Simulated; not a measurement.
# Ag3Sb: geometry relaxation (part 1 of 2)

System: Ag3Sb (4 atoms in the cell).
Method: DFT r2SCAN, scalar-relativistic, plane waves, PAW, no spin polarisation.

The structure derives from an entry of the Crystallography Open Database. Figures and captions count atoms from 1; the log counts them from 0 in places.

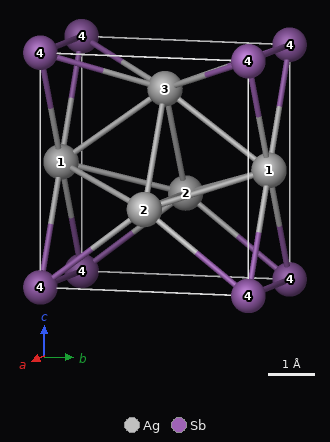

The input geometry (ball-and-stick view of the cell of the calculation, seen slightly off an axis; atoms are numbered from 1 in the order of the input). An atom can appear more than once, as a periodic image. Near neighbours in the periodic cell (some may lie outside the picture): Ag has 8 Ag at 2.92 to 3.10 Å and 4 Sb at 2.97 to 3.01 Å; Ag has 10 Ag at 2.92 to 3.10 Å and 2 Sb at 3.03 Å; Sb has 10 Ag at 2.97 to 3.03 Å and 2 Sb at 2.99 Å.

Input file:
```yaml
crystal:
  lattice:
    - [2.9900005956, 0.0, 0.0]
    - [0.0, 4.8200009602, 0.0]
    - [0.0, 0.0, 5.2250010408]
  atoms:
    - { symbol: Ag, position: [0.5, 0.0, 0.5] }
    - { symbol: Ag, position: [0.0, 0.5, 0.35] }
    - { symbol: Ag, position: [0.5, 0.5, 0.83] }
    - { symbol: Sb, position: [0.0, 0.0, 0.0] }
basis:
  ecutwfc: 500
  ecutrho_ratio: 4
kpoints:
  mp_grid: { grid: [12, 8, 8] }
hamiltonian:
  xc: r2scan
scf:
  occupations: { method: gaussian, width: 0.05 }
output:
  forces: true
  stress: true
  eigenvalues: true
relax:
  f_tol: 0.02
  max_steps: 40
  cell: { stress_tol: 0.2, fix: [volume] }
```

Launched with:
```bash
dft run input.yaml --threads 4 --pin off --max-ram 9216MiB --backend cpu --events-out ev --progress --plain --runs-dir out
```

Output:
```
Engine: dft, aarch64-unknown-linux-gnu
Pseudopotentials: kind: paw
Pseudopotential: Ag, paw, valence charge 19, recommended cutoff 500 eV (meta_gga), Ag.paw
Pseudopotential: Sb, paw, valence charge 15, recommended cutoff 500 eV (meta_gga), Sb.paw
Functional definition: r2SCAN
  parameter k0 = 0.174
  parameter k1 = 0.065
  parameter a1 = 4.9479
  exchange = r2scan_x(k0 = k0, k1 = k1, a1 = a1)
  correlation = r2scan_c
Crystal: 4 atoms, lattice volume = 75.302 Å³
Basis set: ecut = 500 eV, 1905 PW (Γ), exchange–correlation on 96×144×160 points (64 copies of the dense FFT grid, shifted against one another)
Bands: 44, of which v1, the nominal top of the filled ones, is band 36 counted from 1 (35 counted from 0)
Symmetry: 4 space group operations
Space group: Pmm2 (ITA 25), of the structure as read, at distance tolerance 4.2e-5 Å
k-points: 175 of 768 (time reversal used)
Non-local potential: Ag, projectors of the file, l = 0: 3, l = 1: 2, l = 2: 2, l = 3: 1
Non-local potential: Sb, projectors of the file, l = 0: 2, l = 1: 2, l = 2: 2, l = 3: 2
PAW form: soft (Blöchl's): semilocal exchange-correlation on the pseudo side does not see the compensation charge
PAW frozen core: Ag, regenerated for the run's functional (the file was generated under x = pbe(κ = 0.804, μ = 0.2195149727645171), c = pbe(β = 0.06672455060314922))
PAW frozen core: Sb, regenerated for the run's functional (the file was generated under x = pbe(κ = 0.804, μ = 0.2195149727645171), c = pbe(β = 0.06672455060314922))
PAW one-centre angular grid: Ag, 590 points (default); XC on 160 Gauss nodes
PAW one-centre angular grid: Sb, 590 points (default); XC on 160 Gauss nodes
Initial density: superposition of atomic densities (neutral atoms: chi_scale 0, normalization atom), corrected by the library's trained network
Initial wavefunctions: pseudopotential atomic-orbital guess
Functional: x = r2scan, c = r2scan; τ floored in thin density (d = 2e-4 eV/Å³)
SCF iter   1: F=—  HF=-29310.376295 eV  |F-HF|=—  |Δ(HF+E_count)|=         —  Δρ=1.01e-2  dr2=7.13e-2  dr2_τ=2.50e-3  ethr=1.77e-3  ⟨swp⟩=6.6  Hψ=30372  notcnv=0  defer=61
preconditioner: auto → Kerker (q_TF=auto, 2.708 Å⁻¹)  [metal: Δε(μ)=0.032 eV  Ē_g=10.875 eV  σ=0.050 eV  W_gap=0.32  n_scr=22 (ndim 8)  ℏωp=26.4 eV  f_vac=0.000  D(μ)=0.74/eV (n_scr^D=4)]
SCF iter   2: F=—  HF=-29310.374673 eV  |F-HF|=—  |Δ(HF+E_count)|=   1.62e-3  Δρ=4.97e-3  dr2=1.28e-2  dr2_τ=1.57e-3  ethr=9.91e-5  ⟨swp⟩=2.3  Hψ=13222  notcnv=0  defer=467
SCF iter   3: F=—  HF=-29310.376077 eV  |F-HF|=—  |Δ(HF+E_count)|=   1.40e-3  Δρ=1.84e-3  dr2=2.12e-3  dr2_τ=7.51e-5  ethr=1.78e-5  ⟨swp⟩=2.0  Hψ=8199  notcnv=0  defer=467
SCF iter   4: F=—  HF=-29310.376551 eV  |F-HF|=—  |Δ(HF+E_count)|=   4.74e-4  Δρ=5.06e-4  dr2=3.21e-4  dr2_τ=6.05e-6  ethr=2.94e-6  ⟨swp⟩=2.0  Hψ=10557  notcnv=0  defer=467
SCF iter   5: F=—  HF=-29310.376631 eV  |F-HF|=—  |Δ(HF+E_count)|=   7.99e-5  Δρ=1.83e-4  dr2=3.25e-5  dr2_τ=1.09e-6  ethr=4.46e-7  ⟨swp⟩=2.0  Hψ=10560  notcnv=0  defer=467
SCF iter   6: F=—  HF=-29310.376630 eV  |F-HF|=—  |Δ(HF+E_count)|=   7.13e-7  Δρ=3.37e-5  dr2=9.76e-7  dr2_τ=4.82e-8  ethr=4.52e-8  ⟨swp⟩=2.0  Hψ=10563  notcnv=0  defer=467
SCF iter   7: F=—  HF=-29310.376631 eV  |F-HF|=—  |Δ(HF+E_count)|=   5.08e-7  Δρ=1.62e-5  dr2=2.40e-7  dr2_τ=1.11e-8  ethr=1.36e-9  ⟨swp⟩=2.0  Hψ=10677  notcnv=0  defer=467
SCF iter   8: F=-29310.376631 eV  HF=-29310.376631 eV  |F-HF|=2.61e-8  |Δ(HF+E_count)|=   9.95e-8  Δρ=7.49e-6  dr2=6.58e-8  dr2_τ=2.41e-9  ethr=1.39e-10  ⟨swp⟩=9.2  Hψ=33134  notcnv=0
SCF 1 converged in 8 iterations: F = -29310.376631 eV  dr2 = 6.58e-8
  greatest PAW one-centre occupation: 1.001 electrons in one spin orbital (limit 2), on the Ag atom at site 0 (counted from 0), in its partial waves of l = 1
relax step   1: F+E_penalty+E_count = -29310.37663097 eV  Δ(F+E_penalty+E_count) = +0.000e0 eV  max|allowed force component| = 2.668e-1 eV/Å  Δτ_max = 0.0000 Å  P = +4.273 GPa  Ω = 75.302 Å³  fix = [volume]  reactions: volume +4.273 GPa  (8 SCF iters, dr2 threshold 1.00e-7 eV, accepted)
Basis set: ecut = 500 eV, 1917 PW (Γ), exchange–correlation on 96×144×160 points (64 copies of the dense FFT grid, shifted against one another)
Initial density: handed on by an earlier stage of this run
Initial wavefunctions: those handed on with the density
iter 1 solved again at ethr=1.87e-5 eV; its pass at ethr=3.10e-3 eV (dr2=1.35e-2 eV) is discarded
SCF iter   1: F=—  HF=-29309.920440 eV  |F-HF|=—  |Δ(HF+E_count)|=         —  Δρ=5.01e-3  dr2=1.38e-2  dr2_τ=8.10e-1  ethr=1.87e-5  ⟨swp⟩=2.3  Hψ=39727  notcnv=0
preconditioner: auto → Kerker (q_TF=auto, 2.708 Å⁻¹)  [metal: Δε(μ)=0.003 eV  Ē_g=10.804 eV  σ=0.050 eV  W_gap=0.04  n_scr=22 (ndim 8)  ℏωp=26.4 eV  f_vac=0.000  D(μ)=0.94/eV (n_scr^D=4)]
SCF iter   2: F=—  HF=-29310.453249 eV  |F-HF|=—  |Δ(HF+E_count)|=   5.33e-1  Δρ=2.53e-3  dr2=4.41e-3  dr2_τ=2.25e-4  ethr=1.87e-5  ⟨swp⟩=3.0  Hψ=16636  notcnv=0
SCF iter   3: F=—  HF=-29310.453815 eV  |F-HF|=—  |Δ(HF+E_count)|=   5.66e-4  Δρ=1.62e-3  dr2=1.92e-3  dr2_τ=6.10e-5  ethr=6.12e-6  ⟨swp⟩=1.1  Hψ=7710  notcnv=0
SCF iter   4: F=—  HF=-29310.454218 eV  |F-HF|=—  |Δ(HF+E_count)|=   4.03e-4  Δρ=2.93e-4  dr2=9.91e-5  dr2_τ=9.10e-6  ethr=2.66e-6  ⟨swp⟩=2.0  Hψ=11799  notcnv=0
SCF iter   5: F=—  HF=-29310.454214 eV  |F-HF|=—  |Δ(HF+E_count)|=   3.92e-6  Δρ=1.53e-4  dr2=2.03e-5  dr2_τ=6.21e-7  ethr=1.38e-7  ⟨swp⟩=2.0  Hψ=11009  notcnv=0
SCF iter   6: F=—  HF=-29310.454219 eV  |F-HF|=—  |Δ(HF+E_count)|=   4.34e-6  Δρ=6.29e-5  dr2=3.40e-6  dr2_τ=8.23e-8  ethr=2.82e-8  ⟨swp⟩=2.0  Hψ=11013  notcnv=0
SCF iter   7: F=—  HF=-29310.454219 eV  |F-HF|=—  |Δ(HF+E_count)|=   6.20e-7  Δρ=3.27e-5  dr2=6.62e-7  dr2_τ=1.99e-8  ethr=4.73e-9  ⟨swp⟩=2.0  Hψ=11024  notcnv=0
SCF iter   8: F=-29310.454219 eV  HF=-29310.454219 eV  |F-HF|=2.62e-8  |Δ(HF+E_count)|=   1.20e-7  Δρ=1.63e-5  dr2=1.96e-7  dr2_τ=5.65e-9  ethr=5.56e-10  ⟨swp⟩=4.8  Hψ=27356  notcnv=0
SCF 2 converged in 8 iterations: F = -29310.454219 eV  dr2 = 1.96e-7
  greatest PAW one-centre occupation: 1.001 electrons in one spin orbital (limit 2), on the Ag atom at site 2 (counted from 0), in its partial waves of l = 1
relax step   2: F+E_penalty+E_count = -29310.45421924 eV  Δ(F+E_penalty+E_count) = -7.759e-2 eV  max|allowed force component| = 1.743e-1 eV/Å  Δτ_max = 0.0754 Å  P = +4.371 GPa  Ω = 75.302 Å³  energy of the carried Pulay correction = +4.528e-16 eV  fix = [volume]  reactions: volume +4.371 GPa  (8 SCF iters, dr2 threshold 4.00e-7 eV, accepted)
Basis set: ecut = 500 eV, 1929 PW (Γ), exchange–correlation on 96×144×160 points (64 copies of the dense FFT grid, shifted against one another)
iter 1 solved again at ethr=4.32e-6 eV; its pass at ethr=3.10e-3 eV (dr2=3.11e-3 eV) is discarded
SCF iter   1: F=—  HF=-29310.340555 eV  |F-HF|=—  |Δ(HF+E_count)|=         —  Δρ=2.20e-3  dr2=3.20e-3  dr2_τ=1.64e-1  ethr=4.32e-6  ⟨swp⟩=2.2  Hψ=39849  notcnv=0
preconditioner: auto → Kerker (q_TF=auto, 2.708 Å⁻¹)  [metal: Δε(μ)=0.041 eV  Ē_g=10.812 eV  σ=0.050 eV  W_gap=0.44  n_scr=30 (ndim 8)  ℏωp=26.4 eV  f_vac=0.000  D(μ)=0.68/eV (n_scr^D=2)]
SCF iter   2: F=—  HF=-29310.464672 eV  |F-HF|=—  |Δ(HF+E_count)|=   1.24e-1  Δρ=1.36e-3  dr2=1.30e-3  dr2_τ=4.76e-5  ethr=4.32e-6  ⟨swp⟩=2.5  Hψ=15509  notcnv=0
SCF iter   3: F=—  HF=-29310.464780 eV  |F-HF|=—  |Δ(HF+E_count)|=   1.07e-4  Δρ=8.77e-4  dr2=6.16e-4  dr2_τ=2.25e-5  ethr=1.80e-6  ⟨swp⟩=1.0  Hψ=7700  notcnv=0
SCF iter   4: F=—  HF=-29310.464871 eV  |F-HF|=—  |Δ(HF+E_count)|=   9.10e-5  Δρ=1.80e-4  dr2=3.93e-5  dr2_τ=1.64e-6  ethr=8.55e-7  ⟨swp⟩=2.0  Hψ=10811  notcnv=0
SCF iter   5: F=—  HF=-29310.464879 eV  |F-HF|=—  |Δ(HF+E_count)|=   7.85e-6  Δρ=8.49e-5  dr2=5.76e-6  dr2_τ=2.51e-7  ethr=5.45e-8  ⟨swp⟩=2.0  Hψ=11026  notcnv=0
SCF iter   6: F=—  HF=-29310.464880 eV  |F-HF|=—  |Δ(HF+E_count)|=   1.19e-6  Δρ=4.41e-5  dr2=1.42e-6  dr2_τ=4.90e-8  ethr=8.00e-9  ⟨swp⟩=2.0  Hψ=11025  notcnv=0
SCF iter   7: F=-29310.464880 eV  HF=-29310.464880 eV  |F-HF|=4.07e-9  |Δ(HF+E_count)|=   1.29e-7  Δρ=2.40e-5  dr2=3.37e-7  dr2_τ=1.06e-8  ethr=5.56e-10  ⟨swp⟩=5.4  Hψ=30019  notcnv=0
SCF 3 converged in 7 iterations: F = -29310.464880 eV  dr2 = 3.37e-7
relax step   3: F+E_penalty+E_count = -29310.46487984 eV  Δ(F+E_penalty+E_count) = -1.066e-2 eV  max|allowed force component| = 7.161e-2 eV/Å  Δτ_max = 0.0420 Å  P = +4.246 GPa  Ω = 75.302 Å³  energy of the carried Pulay correction = +2.264e-17 eV  fix = [volume]  reactions: volume +4.246 GPa  (7 SCF iters, dr2 threshold 4.00e-7 eV, accepted)
Basis set: ecut = 500 eV, 1909 PW (Γ), exchange–correlation on 96×144×160 points (64 copies of the dense FFT grid, shifted against one another)
iter 1 solved again at ethr=2.33e-6 eV; its pass at ethr=3.10e-3 eV (dr2=1.68e-3 eV) is discarded
SCF iter   1: F=—  HF=-29310.347752 eV  |F-HF|=—  |Δ(HF+E_count)|=         —  Δρ=1.94e-3  dr2=1.67e-3  dr2_τ=2.00e-1  ethr=2.33e-6  ⟨swp⟩=2.0  Hψ=41485  notcnv=0
preconditioner: auto → Kerker (q_TF=auto, 2.708 Å⁻¹)  [metal: Δε(μ)=0.038 eV  Ē_g=10.807 eV  σ=0.050 eV  W_gap=0.36  n_scr=30 (ndim 8)  ℏωp=26.4 eV  f_vac=0.000  D(μ)=0.49/eV (n_scr^D=0)]
SCF iter   2: F=—  HF=-29310.466541 eV  |F-HF|=—  |Δ(HF+E_count)|=   1.19e-1  Δρ=1.02e-3  dr2=6.57e-4  dr2_τ=4.25e-5  ethr=2.32e-6  ⟨swp⟩=2.6  Hψ=15676  notcnv=0
preconditioner: auto → Resta (q_TF=auto, 2.708 Å⁻¹)  ε∞=7.0  [insulator: Δε(μ)=0.064 eV  Ē_g=10.802 eV  σ=0.050 eV  W_gap=0.52  n_scr=30 (ndim 8)  ℏωp=26.4 eV  f_vac=0.000  D(μ)=0.50/eV (n_scr^D=0)  ε∞_Penn≈7.0]
SCF iter   3: F=—  HF=-29310.466537 eV  |F-HF|=—  |Δ(HF+E_count)|=   3.84e-6  Δρ=7.53e-4  dr2=3.70e-4  dr2_τ=1.02e-5  ethr=9.13e-7  ⟨swp⟩=1.0  Hψ=7700  notcnv=0
SCF iter   4: F=—  HF=-29310.466557 eV  |F-HF|=—  |Δ(HF+E_count)|=   1.93e-5  Δρ=4.79e-4  dr2=1.62e-4  dr2_τ=4.71e-6  ethr=5.14e-7  ⟨swp⟩=1.0  Hψ=7700  notcnv=0
SCF iter   5: F=—  HF=-29310.466602 eV  |F-HF|=—  |Δ(HF+E_count)|=   4.54e-5  Δρ=1.27e-4  dr2=5.95e-6  dr2_τ=4.73e-7  ethr=2.25e-7  ⟨swp⟩=2.0  Hψ=11007  notcnv=0
SCF iter   6: F=—  HF=-29310.466605 eV  |F-HF|=—  |Δ(HF+E_count)|=   2.62e-6  Δρ=9.13e-5  dr2=6.20e-6  dr2_τ=1.09e-7  ethr=8.27e-9  ⟨swp⟩=2.0  Hψ=13404  notcnv=0
SCF iter   7: F=—  HF=-29310.466604 eV  |F-HF|=—  |Δ(HF+E_count)|=   5.44e-7  Δρ=8.01e-5  dr2=4.25e-6  dr2_τ=6.49e-8  ethr=8.27e-9  ⟨swp⟩=1.0  Hψ=7700  notcnv=0
SCF iter   8: F=—  HF=-29310.466604 eV  |F-HF|=—  |Δ(HF+E_count)|=   2.14e-7  Δρ=4.99e-5  dr2=1.68e-6  dr2_τ=2.39e-8  ethr=5.91e-9  ⟨swp⟩=1.0  Hψ=7700  notcnv=0
SCF iter   9: F=—  HF=-29310.466604 eV  |F-HF|=—  |Δ(HF+E_count)|=   6.67e-8  Δρ=2.15e-5  dr2=3.24e-7  dr2_τ=3.92e-9  ethr=2.33e-9  ⟨swp⟩=1.5  Hψ=9718  notcnv=0
SCF iter  10: F=-29310.466604 eV  HF=-29310.466604 eV  |F-HF|=5.89e-10  |Δ(HF+E_count)|=   5.76e-9  Δρ=1.16e-6  dr2=5.78e-10  dr2_τ=7.27e-11  ethr=4.45e-10  ⟨swp⟩=4.0  Hψ=24293  notcnv=0
SCF 4 converged in 10 iterations: F = -29310.466604 eV  dr2 = 5.78e-10
relax step   4: F+E_penalty+E_count = -29310.46660372 eV  Δ(F+E_penalty+E_count) = -1.724e-3 eV  max|allowed force component| = 2.576e-2 eV/Å  Δτ_max = 0.0258 Å  P = +4.201 GPa  Ω = 75.302 Å³  energy of the carried Pulay correction = +1.132e-17 eV  fix = [volume]  reactions: volume +4.201 GPa  (10 SCF iters, dr2 threshold 3.21e-7 eV, accepted)
iter 1 solved again at ethr=3.09e-7 eV; its pass at ethr=3.10e-3 eV (dr2=2.23e-4 eV) is discarded
SCF iter   1: F=—  HF=-29310.461146 eV  |F-HF|=—  |Δ(HF+E_count)|=         —  Δρ=4.50e-4  dr2=2.35e-4  dr2_τ=9.33e-3  ethr=3.09e-7  ⟨swp⟩=2.0  Hψ=33299  notcnv=0
preconditioner: auto → Kerker (q_TF=auto, 2.708 Å⁻¹)  [metal: Δε(μ)=0.054 eV  Ē_g=10.802 eV  σ=0.050 eV  W_gap=0.47  n_scr=30 (ndim 8)  ℏωp=26.4 eV  f_vac=0.000  D(μ)=0.50/eV (n_scr^D=0)]
SCF iter   2: F=—  HF=-29310.466698 eV  |F-HF|=—  |Δ(HF+E_count)|=   5.55e-3  Δρ=1.70e-4  dr2=1.32e-5  dr2_τ=3.12e-6  ethr=3.09e-7  ⟨swp⟩=2.0  Hψ=14007  notcnv=0
SCF iter   3: F=—  HF=-29310.466707 eV  |F-HF|=—  |Δ(HF+E_count)|=   8.56e-6  Δρ=1.12e-4  dr2=5.21e-6  dr2_τ=4.40e-7  ethr=1.83e-8  ⟨swp⟩=2.0  Hψ=9273  notcnv=0
SCF iter   4: F=—  HF=-29310.466710 eV  |F-HF|=—  |Δ(HF+E_count)|=   3.01e-6  Δρ=1.67e-5  dr2=1.56e-7  dr2_τ=1.85e-8  ethr=7.23e-9  ⟨swp⟩=2.0  Hψ=14001  notcnv=0
SCF iter   5: F=—  HF=-29310.466710 eV  |F-HF|=—  |Δ(HF+E_count)|=   2.14e-8  Δρ=8.11e-6  dr2=7.41e-8  dr2_τ=2.05e-9  ethr=5.76e-11  ⟨swp⟩=5.2  Hψ=29693  notcnv=0
SCF iter   6: F=-29310.466710 eV  HF=-29310.466710 eV  |F-HF|=1.42e-8  |Δ(HF+E_count)|=   3.49e-9  Δρ=3.75e-6  dr2=2.64e-8  dr2_τ=2.56e-10  ethr=5.76e-11  ⟨swp⟩=4.0  Hψ=24338  notcnv=0
SCF 5 converged in 6 iterations: F = -29310.466710 eV  dr2 = 2.64e-8
relax step   5: F+E_penalty+E_count = -29310.46670959 eV  Δ(F+E_penalty+E_count) = -1.059e-4 eV  max|allowed force component| = 1.339e-2 eV/Å  Δτ_max = 0.0062 Å  P = +4.230 GPa  Ω = 75.302 Å³  energy of the carried Pulay correction = +3.396e-17 eV  fix = [volume]  reactions: volume +4.230 GPa  (6 SCF iters, dr2 threshold 4.15e-8 eV, accepted)
Initial wavefunctions: pseudopotential atomic-orbital guess (no wavefunctions were taken with the density)
iter 1 solved again at ethr=4.39e-8 eV; its pass at ethr=3.10e-3 eV (dr2=3.16e-5 eV) is discarded
```

Run time: the r2SCAN fixed-volume relaxation behind this (4 atoms in its input) took 3.6 min (wall time) on 4 threads of Arm Neoverse V1, with a peak memory of 0.88 GiB. The host was shared, and the program was a development build.
